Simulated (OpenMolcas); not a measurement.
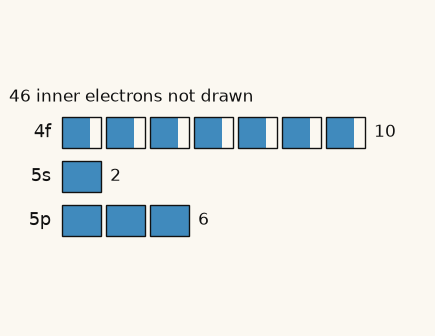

Figure 1. The outer shells of the leading configuration of the lowest level: a box for each of the 2l + 1 orbitals, shaded by the share of the shell that is filled, with the electron count at the right.

# Dy²⁺: multiconfigurational calculation (part 1 of 2)

System: Dy²⁺, among 8 point charges of −1.5 e at 2.58 Å, cube (Oh), whose field is part of the energies.
Method: state-averaged CASSCF, active space 10 electrons in the shell 4f, basis ANO-RCC-VDZP, DKH2 scalar Hamiltonian, spin-orbit coupling by RASSI with atomic mean-field integrals (OpenMolcas).

## Input
```
&GATEWAY
Coord
1

Dy 0.0 0.0 0.0
Basis=ANO-RCC-VDZP
Group=XYZ
NoMove
AngMom=0.0 0.0 0.0
AMFI
XField
4 Angstrom 0
1.489564 1.489564 1.489564 -1.500000
1.489564 1.489564 -1.489564 -1.500000
1.489564 -1.489564 1.489564 -1.500000
1.489564 -1.489564 -1.489564 -1.500000
&SEWARD
&RASSCF
FileOrb=start.orb
Symmetry=1
Spin=5
nActEl=10 0 0
Inactive=15 12
Ras2=0 7
CIRoot=35 35 1
SDav=35
CIMx=300
Iter=120 100
PrWF=0.3
OrbListing=Nothing
MaxOrb=0
>>> COPY $Project.JobIph JOB001
&RASSCF
FileOrb=start.orb
Symmetry=1
Spin=3
nActEl=10 0 0
Inactive=15 12
Ras2=0 7
CIRoot=162 162 1
SDav=210
CIMx=300
Iter=120 100
PrWF=0.3
OrbListing=Nothing
MaxOrb=0
CIOnly
>>> COPY $Project.JobIph JOB002
&RASSCF
FileOrb=start.orb
Symmetry=1
Spin=1
nActEl=10 0 0
Inactive=15 12
Ras2=0 7
CIRoot=162 162 1
SDav=196
CIMx=300
Iter=120 100
PrWF=0.3
OrbListing=Nothing
MaxOrb=0
CIOnly
>>> COPY $Project.JobIph JOB003
&RASSI
NrOfJobIphs=3 32 106 31
1 2 3 4 5 6 7 8 9 10 11 12 13 14 15 16 17 18 19 20 21 22 23 24 25 26 27
28 29 30 31 32
1 2 3 4 5 6 7 8 9 10 11 12 13 14 15 16 17 18 19 20 21 22 23 24 25 26 27
28 29 30 31 32 33 34 35 36 37 38 39 40 41 42 43 44 45 46 47 48 49 50 51
52 53 54 55 56 57 58 59 60 61 62 63 64 65 66 67 68 69 70 71 72 73 74 75
76 77 78 79 80 81 82 83 84 85 86 87 88 89 90 91 92 93 94 95 96 97 98 99
100 101 102 103 104 105 106
1 2 3 4 5 6 7 8 9 10 11 12 13 14 15 16 17 18 19 20 21 22 23 24 25 26 27
28 29 30 31
IphNames
JOB001
JOB002
JOB003
EJob
SpinOrbit
DIPRint=1.0
SOCoupling=1000.0
Subsets=2
Property=9
'ANGMOM' 1 'ANGMOM' 2 'ANGMOM' 3 'MLTPL  1' 1 'MLTPL  1' 2 'MLTPL  1' 3
'AMFI' 1 'AMFI' 2 'AMFI' 3
SOProperty=3
'ANGMOM' 1 'ANGMOM' 2 'ANGMOM' 3
```

The file start.orb holds starting orbitals from an earlier step. A driver script formed the levels outside the program, from RASSI's spin-orbit matrix and the active-space energies, averaged over the components of each term or state.

Launched with:
```bash
OMP_NUM_THREADS=1 MOLCAS_MEM=2252 MOLCAS_PROJECT=a pymolcas a.inp > a.log  # once for each step of the input, in one work folder
```

## Log (extracts)
```
--- SEWARD ---
Basis set label: DY.ANO-RCC...7S6P4D2F1G.

      Electronic valence basis set:
      ------------------
      Associated Effective Charge  66.000000 au
      Associated Actual Charge     66.000000 au
      Nuclear Model: Point charge

      Shell  nPrim  nBasis  Cartesian Spherical Contaminant
         s      25       7        X
         p      22       6        X
         d      15       4                 X
         f      11       2                 X
         g       4       1                 X
                  Relativistic Douglas-Kroll-Hess integrals:
                    - DKH order of Hamiltonian: 2
                    - DKH order of Properties : 0
                  Atomic mean-field integrals
--- RASSCF ---
Wave function specifications:
      -----------------------------

      Number of closed shell electrons          54
      Number of electrons in active shells      10
      Max number of holes in RAS1 space          0
      Max nr of electrons in RAS3 space          0
      Number of inactive orbitals               27
      Number of active orbitals                  7
      Number of secondary orbitals              34
      Spin quantum number                      2.0
      State symmetry                             1
Orbital specifications:
      -----------------------

      Symmetry species                           1   2
                                                ag  au
      Frozen orbitals                            0   0
      Inactive orbitals                         15  12
      Active orbitals                            0   7
      RAS1 orbitals                              0   0
      RAS2 orbitals                              0   7
      RAS3 orbitals                              0   0
      Secondary orbitals                        21  13
      Deleted orbitals                           0   0
      Number of basis functions                 36  32
      Number of CSFs                            35
      Number of root(s) required                35
      Iter CI   SX   CI       RASSCF       Energy    max ROT     max BLB   max BLB  Level Ln srch  Step   QN
          iter iter root      energy       change     param      element    value   shift minimum  type update
 Nr of preliminary CI iterations:   1
      Total energies have been shifted. Add               -12000.00 au
        1   1   10    0  -150.60525757    0.00E+00  -3.04E-02   16  29 2 -1.12E-01*  0.04   0.00    SX    NO
        2   1    9    0  -150.60080326    4.45E-03* -3.54E-02   14  27 2  1.35E-01*  0.00   0.00    SX    NO
        3   1    9    0  -150.58954903    1.13E-02* -4.40E-02   16  29 2 -1.66E-01*  0.10   0.00    SX    NO
        4   1    9    0  -150.57425015    1.53E-02* -5.29E-02   18  31 2  2.07E-01*  0.00   0.00    SX    NO
        5   1    9    0  -150.55402300    2.02E-02* -3.45E-02   18  31 2 -2.40E-01*  0.16   0.45    SX   YES
        6   1    9    0  -150.61850558   -6.45E-02*  6.10E-03   14  27 2  4.73E-02*  0.00   0.84    QN   YES
        7   1    8    0  -150.62097932   -2.47E-03* -8.26E-04   18  31 2 -4.24E-03*  0.00   0.92    QN   YES
        8   1    7    0  -150.62100277   -2.34E-05* -2.08E-04   14  27 1 -1.44E-04*  0.00   0.99    QN   YES
        9   1    6    0  -150.62100285   -8.52E-08*  4.20E-05   16  25 2 -2.63E-05   0.00   0.86    QN   YES
       10   1    5    0  -150.62100286   -4.57E-09   7.94E-07    8  24 2 -3.48E-06   0.00   1.01    QN   YES
      Convergence after 10 iterations
       11   1    5    0  -150.62100286    1.27E-11   7.94E-07   13  26 1  2.92E-07   0.00   1.01    QN   YES
      Natural orbitals and occupation numbers for root  1
      sym 2:   1.433708   1.201180   1.499232   1.499232   1.433708   1.433708   1.499232
      Natural orbitals and occupation numbers for root  2
      sym 2:   1.312360   1.054893   1.779768   1.432636   1.555685   1.200930   1.663729
      Natural orbitals and occupation numbers for root  3
      sym 2:   1.587119   1.176462   1.500542   1.442680   1.083445   1.815220   1.394532
::    RASSCF root number  1 Total energy: -12150.69626394
::    RASSCF root number  2 Total energy: -12150.69613716
::    RASSCF root number  3 Total energy: -12150.69613716
::    RASSCF root number  4 Total energy: -12150.69613716
::    RASSCF root number  5 Total energy: -12150.69603353
::    RASSCF root number  6 Total energy: -12150.69603353
::    RASSCF root number  7 Total energy: -12150.69603353
::    RASSCF root number  8 Total energy: -12150.69597190
::    RASSCF root number  9 Total energy: -12150.69525179
::    RASSCF root number 10 Total energy: -12150.69525179
::    RASSCF root number 11 Total energy: -12150.69525179
::    RASSCF root number 12 Total energy: -12150.69523090
::    RASSCF root number 13 Total energy: -12150.69523090
::    RASSCF root number 14 Total energy: -12150.62178374
::    RASSCF root number 15 Total energy: -12150.62102510
::    RASSCF root number 16 Total energy: -12150.62102510
::    RASSCF root number 17 Total energy: -12150.62102510
::    RASSCF root number 18 Total energy: -12150.62102336
::    RASSCF root number 19 Total energy: -12150.62074029
::    RASSCF root number 20 Total energy: -12150.62074029
::    RASSCF root number 21 Total energy: -12150.62074029
::    RASSCF root number 22 Total energy: -12150.57907002
::    RASSCF root number 23 Total energy: -12150.57882498
::    RASSCF root number 24 Total energy: -12150.57882498
::    RASSCF root number 25 Total energy: -12150.57882498
::    RASSCF root number 26 Total energy: -12150.57866055
::    RASSCF root number 27 Total energy: -12150.57866055
::    RASSCF root number 28 Total energy: -12150.57718922
::    RASSCF root number 29 Total energy: -12150.57718922
::    RASSCF root number 30 Total energy: -12150.57718922
--- RASSCF ---
Wave function specifications:
      -----------------------------

      Number of closed shell electrons          54
      Number of electrons in active shells      10
      Max number of holes in RAS1 space          0
      Max nr of electrons in RAS3 space          0
      Number of inactive orbitals               27
      Number of active orbitals                  7
      Number of secondary orbitals              34
      Spin quantum number                      1.0
      State symmetry                             1
Orbital specifications:
      -----------------------

      Symmetry species                           1   2
                                                ag  au
      Frozen orbitals                            0   0
      Inactive orbitals                         15  12
      Active orbitals                            0   7
      RAS1 orbitals                              0   0
      RAS2 orbitals                              0   7
      RAS3 orbitals                              0   0
      Secondary orbitals                        21  13
      Deleted orbitals                           0   0
      Number of basis functions                 36  32
      Number of CSFs                           210
      Number of root(s) required               162
      Iter CI   SX   CI       RASSCF       Energy    max ROT     max BLB   max BLB  Level Ln srch  Step   QN
          iter iter root      energy       change     param      element    value   shift minimum  type update
 Nr of preliminary CI iterations:   1
        1   1    0    0-12150.51981649    0.00E+00   0.00E+00   19  32 2 -9.60E-03*  0.00   0.00    SX    NO
      Natural orbitals and occupation numbers for root  1
      sym 2:   1.437739   1.415178   1.439923   1.406105   1.444051   1.416221   1.440784
      Natural orbitals and occupation numbers for root  2
      sym 2:   1.440114   1.415329   1.440727   1.443845   1.406309   1.438004   1.415672
      Natural orbitals and occupation numbers for root  3
      sym 2:   1.406552   1.415680   1.442749   1.418663   1.439174   1.436829   1.440353
::    RASSCF root number  1 Total energy: -12150.60720097
::    RASSCF root number  2 Total energy: -12150.60720097
::    RASSCF root number  3 Total energy: -12150.60720097
::    RASSCF root number  4 Total energy: -12150.60717839
::    RASSCF root number  5 Total energy: -12150.60717839
::    RASSCF root number  6 Total energy: -12150.60715658
::    RASSCF root number  7 Total energy: -12150.60715658
::    RASSCF root number  8 Total energy: -12150.60715658
::    RASSCF root number  9 Total energy: -12150.60706765
::    RASSCF root number 10 Total energy: -12150.60702240
::    RASSCF root number 11 Total energy: -12150.60702240
::    RASSCF root number 12 Total energy: -12150.60702240
::    RASSCF root number 13 Total energy: -12150.60700412
::    RASSCF root number 14 Total energy: -12150.60700412
::    RASSCF root number 15 Total energy: -12150.60700412
::    RASSCF root number 16 Total energy: -12150.58272043
::    RASSCF root number 17 Total energy: -12150.58272043
::    RASSCF root number 18 Total energy: -12150.58272043
::    RASSCF root number 19 Total energy: -12150.58265945
::    RASSCF root number 20 Total energy: -12150.58265945
::    RASSCF root number 21 Total energy: -12150.58226496
::    RASSCF root number 22 Total energy: -12150.58226496
::    RASSCF root number 23 Total energy: -12150.58226496
::    RASSCF root number 24 Total energy: -12150.58194211
::    RASSCF root number 25 Total energy: -12150.58194211
::    RASSCF root number 26 Total energy: -12150.58194211
::    RASSCF root number 27 Total energy: -12150.57306563
::    RASSCF root number 28 Total energy: -12150.57306563
::    RASSCF root number 29 Total energy: -12150.57300266
::    RASSCF root number 30 Total energy: -12150.57300266
--- RASSCF ---
Wave function specifications:
      -----------------------------

      Number of closed shell electrons          54
      Number of electrons in active shells      10
      Max number of holes in RAS1 space          0
      Max nr of electrons in RAS3 space          0
      Number of inactive orbitals               27
      Number of active orbitals                  7
      Number of secondary orbitals              34
      Spin quantum number                      0.0
      State symmetry                             1
Orbital specifications:
      -----------------------

      Symmetry species                           1   2
                                                ag  au
      Frozen orbitals                            0   0
      Inactive orbitals                         15  12
      Active orbitals                            0   7
      RAS1 orbitals                              0   0
      RAS2 orbitals                              0   7
      RAS3 orbitals                              0   0
      Secondary orbitals                        21  13
      Deleted orbitals                           0   0
      Number of basis functions                 36  32
      Number of CSFs                           196
      Number of root(s) required               162
      Iter CI   SX   CI       RASSCF       Energy    max ROT     max BLB   max BLB  Level Ln srch  Step   QN
          iter iter root      energy       change     param      element    value   shift minimum  type update
 Nr of preliminary CI iterations:   1
        1   1    0    0-12150.44466836    0.00E+00   0.00E+00   19  32 2 -1.65E-02*  0.00   0.00    SX    NO
      Natural orbitals and occupation numbers for root  1
      sym 2:   1.729506   1.081727   1.346660   1.261202   1.663176   1.655626   1.262103
      Natural orbitals and occupation numbers for root  2
      sym 2:   1.660240   1.081731   1.261139   1.347311   1.724652   1.260801   1.664125
      Natural orbitals and occupation numbers for root  3
      sym 2:   1.261470   1.081729   1.658102   1.261017   1.663970   1.726662   1.347050
::    RASSCF root number  1 Total energy: -12150.55310371
::    RASSCF root number  2 Total energy: -12150.55310371
::    RASSCF root number  3 Total energy: -12150.55310371
::    RASSCF root number  4 Total energy: -12150.55305614
::    RASSCF root number  5 Total energy: -12150.55303388
::    RASSCF root number  6 Total energy: -12150.55303388
::    RASSCF root number  7 Total energy: -12150.55303388
::    RASSCF root number  8 Total energy: -12150.55301614
::    RASSCF root number  9 Total energy: -12150.55301614
::    RASSCF root number 10 Total energy: -12150.55268025
::    RASSCF root number 11 Total energy: -12150.55268025
::    RASSCF root number 12 Total energy: -12150.55268025
::    RASSCF root number 13 Total energy: -12150.55261804
::    RASSCF root number 14 Total energy: -12150.55261804
::    RASSCF root number 15 Total energy: -12150.55261523
::    RASSCF root number 16 Total energy: -12150.55261523
::    RASSCF root number 17 Total energy: -12150.55261523
::    RASSCF root number 18 Total energy: -12150.53722664
::    RASSCF root number 19 Total energy: -12150.53722664
::    RASSCF root number 20 Total energy: -12150.53628641
::    RASSCF root number 21 Total energy: -12150.53628641
::    RASSCF root number 22 Total energy: -12150.53628641
::    RASSCF root number 23 Total energy: -12150.52504176
::    RASSCF root number 24 Total energy: -12150.52504176
::    RASSCF root number 25 Total energy: -12150.52504176
::    RASSCF root number 26 Total energy: -12150.52392954
::    RASSCF root number 27 Total energy: -12150.52392954
::    RASSCF root number 28 Total energy: -12150.52371478
::    RASSCF root number 29 Total energy: -12150.52371478
::    RASSCF root number 30 Total energy: -12150.52371478
```

(Continued in part 2.) Outcome of the run: converged.

The OpenMolcas run behind this took 88 s on one thread (processor not recorded).
